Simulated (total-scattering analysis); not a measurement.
# Ethylammonium acetate: G(r) peak by peak

The sample is ethylammonium acetate at 300 K, 756 atoms in a periodic box. The method: classical molecular dynamics, MMFF94 bonds, angles, torsions, charges and radii (Halgren, J. Comput. Chem. 17, 490 (1996)) in harmonic and 12-6 forms; charges of ions scaled by 0.8. The density is 1.03 g/cm³, the mean pressure 0.2 GPa at fixed volume. All curves are averages over 8.0 ps.

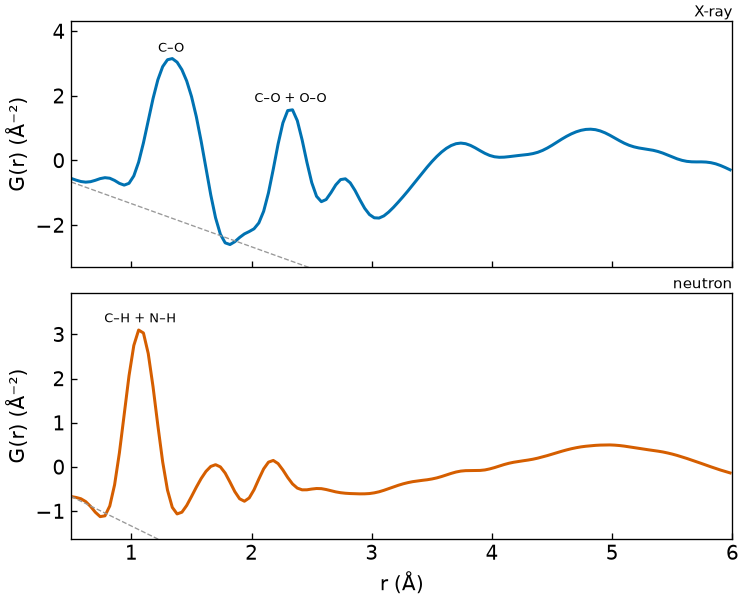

In the X-ray curve the peak at 1.33 Å comes mainly from C–O pairs and that at 2.32 Å from C–O and O–O pairs together. In the neutron curve the peak at 1.07 Å comes mainly from C–H and N–H pairs together. X-rays bring out C–O (23 % of their weight at Q = 0, 4 % for neutrons), neutrons H–H (37 % against 4 %). Hydrogen is taken as deuterium. At small r no two atoms meet, and G(r) follows −4πρ₀r (dashed) with ρ₀ = 0.1063 atoms per Å³. Measured curves are checked by that slope. The curves include the broadening of a measurement up to Q = 20 Å⁻¹ with a Lorch window.

Run time: 2.7 min on 1 thread of Arm Neoverse V1, shared host (LAMMPS, dynamics of 48300 steps in all, H11C4NO2, 756 atoms).

[The MMFF94 radii named for the starting cell were scaled by 0.96; in molecules described by MMFF94, hydrogen bound to N, O or S took a small fixed 12-6 site in their place.]
